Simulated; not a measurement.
## H_i (12-fold void) in MgAl2C2 (P-3m1): charge-transition levels and formation energies

Wanted: the transition levels of a hydrogen interstitial in MgAl2C2 (P-3m1), from a cell of 90 host atoms with 1 H put in.

Program: an electronic-structure code. Level of theory: place-levels on LDA runs: charge-transition levels and formation energies with image-charge correction and potential alignment at the atomic sites. Results are calculated unless marked as measured.

### Step 1. Set-up

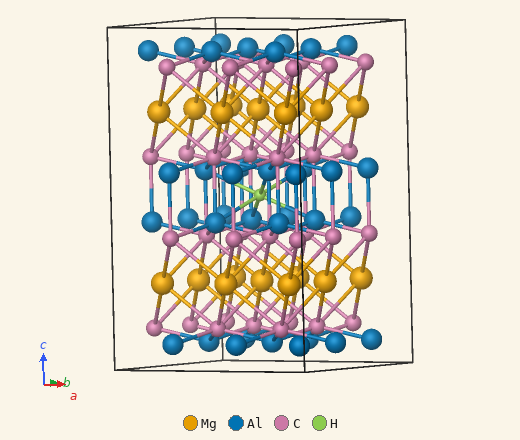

Start, viewed from a free direction; magnesium orange, aluminium blue, carbon pink, hydrogen green. Bonds to atoms that aren't drawn are left out.

The cell holds 91 atoms: 18 Mg, 36 Al, 36 C and 1 H. Its edges and angles: a = 10.041 Å, b = 10.041 Å, c = 11.411 Å, α = 90.0°, β = 90.0°, γ = 120.0°. It derives from MgAl2C2 (space group P-3m1). Nearest the centre at fractional (0.667, 0.667, 0.250): H91 at 0.00 Å, Al82 at 2.11 Å, Al83 at 2.11 Å, Al73 at 2.11 Å, Al52 at 2.11 Å, Al42 at 2.11 Å, Al43 at 2.11 Å, C85 at 2.34 Å.

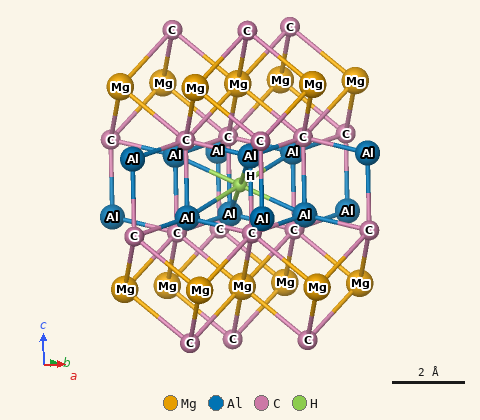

The atoms within 5 Å of the centre.

Known beforehand: the electronic dielectric constant, (7.46, 7.46, 8.63), and the static one, (15.88, 15.88, 30.78), computed on the host (DFPT, LDA).

The cell's shortest repeat is 10.0 Å.

### Step 2. The runs of each charge state

Levels follow from differences of total energies between charge states, each relaxed by itself.

Each atom starts 0.05 Å or so off its site in a random direction: a symmetric start keeps its symmetry, and would miss off-centre moves and Jahn–Teller distortions. Forces are taken at the zone centre alone. The cell holds 1 electron more than the neutral one, with a uniform background that keeps it neutral on the whole.

One of the inputs; charge, spin and start change from state to state.

Contents of qm1.relax/input.yaml:

```yaml
crystal:
  lattice:
    - [3.34697889, 0.0, 0.0]
    - [-1.67348944, 2.89856874, 0.0]
    - [0.0, 0.0, 5.70527644]
  atoms:
    - { symbol: Mg, position: [0.0, 0.0, 0.0] }
    - { symbol: Al, position: [0.66666667, 0.33333333, 0.34951232] }
    - { symbol: Al, position: [0.33333333, 0.66666667, 0.65048768] }
    - { symbol: C, position: [0.33333333, 0.66666667, 0.26893359] }
    - { symbol: C, position: [0.66666667, 0.33333333, 0.73106641] }
  supercell: [3, 3, 2]
  defects:
    - { interstitial: { symbol: H, position: [0.666667, 0.666667, 0.25] } }
total_charge: -1
basis:
  ecutwfc: 420
  xc_grid: 2
hamiltonian:
  xc: lda
kpoints:
  mp_grid: { grid: [1, 1, 1] }
scf:
  occupations: { method: fixed }
  max_iter: 60
output:
  forces: true
  charged_corrections:
    epsilon: [7.46, 7.46, 8.63]
    static_epsilon: [15.88, 15.88, 30.78]
relax:
  f_tol: 0.02
  max_steps: 80
  random_displacement: { amplitude: 0.05, seed: 231 }
checkpoint:
  write: "../qm1.relax.run"
  compress: false
  write_wavefunctions: true
  write_every: 100000
```

Started as:

```bash
$ dft run input.yaml --threads 4 --pin off --max-ram 6594MiB --backend cpu --events-out ev --progress --plain --runs-dir out
```

The relaxed structure is kept and the sampling changed to a 2×2×2 shifted mesh.

The run of this state that the levels use, under LDA:

Contents of qm1.point/input.yaml:

```yaml
crystal:
  checkpoint: "../qm1.relax.run"
  host: checkpoint
total_charge: -1
basis:
  ecutwfc: 420
  xc_grid: 2
hamiltonian:
  xc: lda
kpoints:
  mp_grid: { grid: [2, 2, 2], shift: [0.5, 0.5, 0.5] }
scf:
  occupations: { method: fermi_dirac, width: 0.01 }
  max_iter: 60
output:
  forces: true
  eigenvalues: true
  charged_corrections:
    epsilon: [7.46, 7.46, 8.63]
    static_epsilon: [15.88, 15.88, 30.78]
    defect_position: [0.666667, 0.666667, 0.25]
  eigenstates: { localisation: true }
  populations: true
  band_densities: [{ bands: [v1, v1] }, { bands: [c1, c1] }]
  write_density: true
  write_potential: true
  volumetric_format: npy
checkpoint:
  write: "../qm1.point.run"
  compress: false
  write_wavefunctions: false
  write_every: 100000
```

Relaxations under LDA at the zone centre alone; times on 4 threads of Arm Neoverse V2, shared host:

```csv
charge,moment (μB),occupations,outcome,steps,largest displacement against the far atoms (Å),time
−1,0,fixed,converged,5,0.06,24 s
0,1,fixed,converged,5,0.02,47 s
+1,0,fixed,not converged,-,-,21 s
+1,0,fermi-dirac,converged,27,3.09,2.3 min
```

Single points under LDA at a 2×2×2 shifted mesh; times on 4 threads of Arm Neoverse V2, shared host:

```csv
charge,moment (μB),occupations,outcome,time
−1,0,fermi-dirac,converged,2 min
0,1,fermi-dirac,converged,3.5 min
+1,0,fermi-dirac,converged,2 min
```

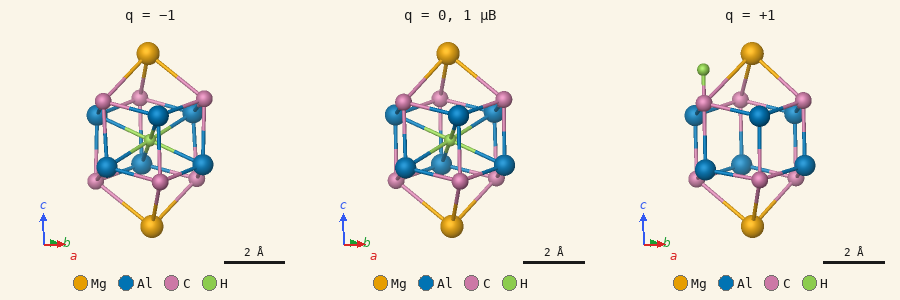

The structures near the centre after relaxation with LDA, by charge.

Distances (Å) from H91 to the nearest atoms after relaxation with LDA:

```csv
charge,moment (μB),1.,2.,3.,4.,5.,6.
−1,0,Al 2.05,Al 2.05,Al 2.05,Al 2.06,Al 2.06,Al 2.06
0,1,Al 2.10,Al 2.10,Al 2.10,Al 2.10,Al 2.11,Al 2.11
+1,0,C 1.12,Mg 2.16,Mg 2.16,Mg 2.16,Al 2.40,Al 2.52
```

### Step 3. Levels against the band edges, LDA

A charged cell interacts with its images and the background, and its potential has another zero than the host's. place-levels removes the first by a point-charge model, screened by the static dielectric constant since the ions have relaxed around the charge, and the second by comparing potentials at atoms far from the defect.

The host is a run of the defect-free crystal in the same cutoffs, grids and k-points, so that basis and sampling errors cancel in part in the differences. The host is run in a cell of 5 atoms on a matching mesh. Its band edges are searched through the zone by a band path, so the gap is smaller than, or equal to, that on the mesh. Chemical potentials are energies per atom of H (H2 molecule), run with the same functional and cutoff.

Contents of levels.point.yaml:

```yaml
host:
  run: host.point.run
states: [qm1.point.run, q0_M1.point.run, qp1.point.run]
geometry_from:
  qm1.point.run: qm1.relax.run
  q0_M1.point.run: q0_M1.relax.run
  qp1.point.run: qp1.relax_smeared.run
  host.point.run: host.relax.run
chemical_potentials:
  H:
    energy: -15.478237
    dataset: "<sha256 of the dataset>"
```

Started as:

```bash
$ dft place-levels levels.point.yaml -- --threads 4 --pin off --max-ram 6594MiB
```

Numbers of over 12 decimals in the logs are rounded to 6 here.

The program printed:

```text
[... repeated set-up lines and file paths are left out, and long positions are rounded to six places ...]
(+1/0) 2.334 eV above the valence edge, in the conduction band; not on the lower envelope
(0/-1) 0.249 eV above the valence edge, 1.504 eV under the conduction edge; not on the lower envelope
(+1/-1) 1.291 eV above the valence edge, 0.462 eV under the conduction edge: charges between them are lowest nowhere
formation energy of charge +1: -0.324 eV with the Fermi level at the valence edge
formation energy of charge 0: +2.010 eV with the Fermi level at the valence edge
formation energy of charge -1: +2.259 eV with the Fermi level at the valence edge
  edges by lda, gap 1.753 eV; the host is sampled to repeats of 20.08 Å
  the defect's cells are sampled to repeats of 20.08 Å, like sampling
  charge +1: -61475.0361 eV with its correction of +0.122 eV, at epsilon [15.88, 15.88, 30.78], aligned at sites: +0.0185 eV, mean over 46 atomic sites at or beyond 5.02 Å from the defect at [0.6667, 0.6667, 0.2500], with +0.001073 for the charge's moments [...]
  charge 0: +0.000 eV for its dipole among its images, +0.000 omitted
  charge -1: -61454.9315 eV with its correction of +0.087 eV, at epsilon [15.88, 15.88, 30.78], aligned at sites: +0.0167 eV, mean over 46 atomic sites at or beyond 5.02 Å from the defect at [0.6667, 0.6667, 0.2500], with -0.002977 for the charge's moments [...]
  of states[2] (qp1.point.run): how wide its charge is, is not read beside other atoms or cores, and a band state would take no correction. [...]
  of states[1] (q0_M1.point.run): it set out from the moments of a save, which an earlier run chose (saved_moments_taken)
  of states[0] (qm1.point.run): how wide its charge is, is not read beside other atoms or cores, and a band state would take no correction. [...]
```

Wall time 0.21 s (4 threads of Arm Neoverse V2, shared host).

Levels between the charges placed, in eV above the valence top:

```csv
,gap (eV),(+1/0),(0/−1)
LDA,1.75,2.33,0.25
```

Corrections by state:

```csv
charge,moment (μB),image terms and alignment (eV),band filling (eV),ε used,"over the lowest of its charge, as the program ranks them, band filling apart (eV)"
+1,0.0,0.122,-,"principal values (15.88, 15.88, 30.78)",0.000
0,1.0,0.000,-,-,0.000
−1,0.0,0.087,-,"principal values (15.88, 15.88, 30.78)",0.000
```

From the program's caveats on the states, each cut to its opening words:

- charge +1, −1: how wide its charge is, is not read beside other atoms or cores, and a band state would take no correction
- charge 0 (1 μB): it set out from the moments of a save, which an earlier run chose
- charge −1: its sublattices stand up to 0.0030 Å off the host's, which by the two runs' forces adds about +0.02 eV to its energy against the host's, and moves the band [...]
- charge −1: its displacements don't fall off away from the defect: farther atoms stand 0.011 Å off the host's places

Chemical potentials of the elements' reference phases, run alike. Formation energies (elemental references), with the Fermi level at the valence top and at the conduction bottom (gap 1.75 eV):

```csv
charge,at valence top (eV),at conduction bottom (eV),correction included (eV)
+1,-0.32,1.43,0.12
0,2.01,2.01,0.00
−1,2.26,0.51,0.09
```

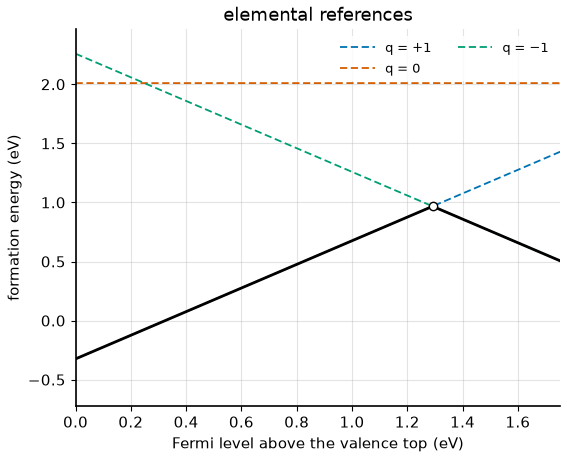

Formation energy against Fermi level; the thick line follows the lowest charge state and circles mark the transition levels.

The charge transition levels (eV, zero at the valence-band top of the host):

```csv
,conduction bottom,valence top
H_i (12-fold void),1.75,0.00
```

```csv
,level,energy (eV)
H_i (12-fold void),(+1/−1),1.29
```

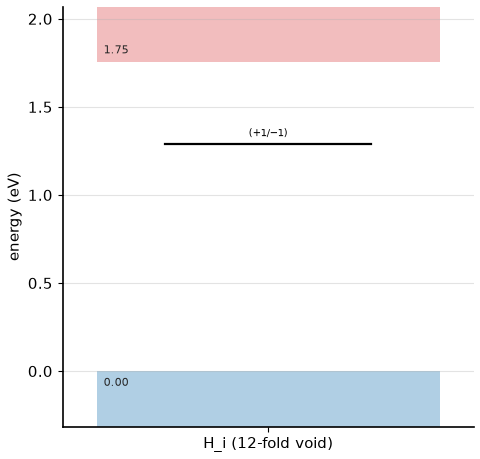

Charge transition levels. Shaded: valence and conduction bands.

### Step 4. What came out

- gap of the host: 1.75 eV (LDA)
- level (plus 1/0): 2.33 eV above the valence top, past the conduction bottom, not a change between lowest states
- level (0/minus 1): 0.25 eV above the valence top, not a change between lowest states
- level (plus 1/minus 1): 1.29 eV above the valence top
- lowest of the charges placed, just above the valence top (0.02 eV): +1
- lowest of the charges placed, just below the conduction bottom (0.02 eV): −1
- lowest formation energy at mid-gap of the charges run, elemental references: 0.55 eV

**Reading.** Of the charges placed (−1, 0 and +1), the lowest changes at 1.29 eV (+1/−1) above the valence top, in a gap of 1.75 eV. (+1/−1) passes over charge 0, which lies 1.04 eV above the two there; a lower structure or spin state of it, if missed, would change that. Charges above +1 and below −1 were not placed, so these runs say nothing of levels that involve them. States placed: +1 at 0 μB; 0 at 1 μB; −1 at 0 μB. Other spin states or structures, where not listed, weren't placed. At charge +1 the atom put in ends up to 3.1 Å from its starting place, so the name tells the start alone and the levels can join different sites. H is taken at its element; compounds, which aren't counted here, bound the chemical potentials and would shift these formation energies. What this leaves open: LDA makes the gap too small and tends to spread out bound carriers; force components of up to 0.27 eV/Å remain in a run at the final settings.

[Logs are printed without paths, hosts, clocks, repeated set-up lines and the standing remarks that a program may print on its own settings, such as how far it seeks lower states.]

[Hosts, paths, dates, database ids (printed as entryN), source tags and the programs' standing remarks are cut or masked in the printed files.]

[Where a table of states has a column of steps, it counts the stored structures, which are thinned; the runs took as many ionic steps or more.]

[A defect's name tells the site on which it was built; relaxed atoms can leave that site.]

[For some hosts the program warned that the k-mesh of the response run may be too coarse for force constants and the static dielectric constant; such warnings are not shown here.]
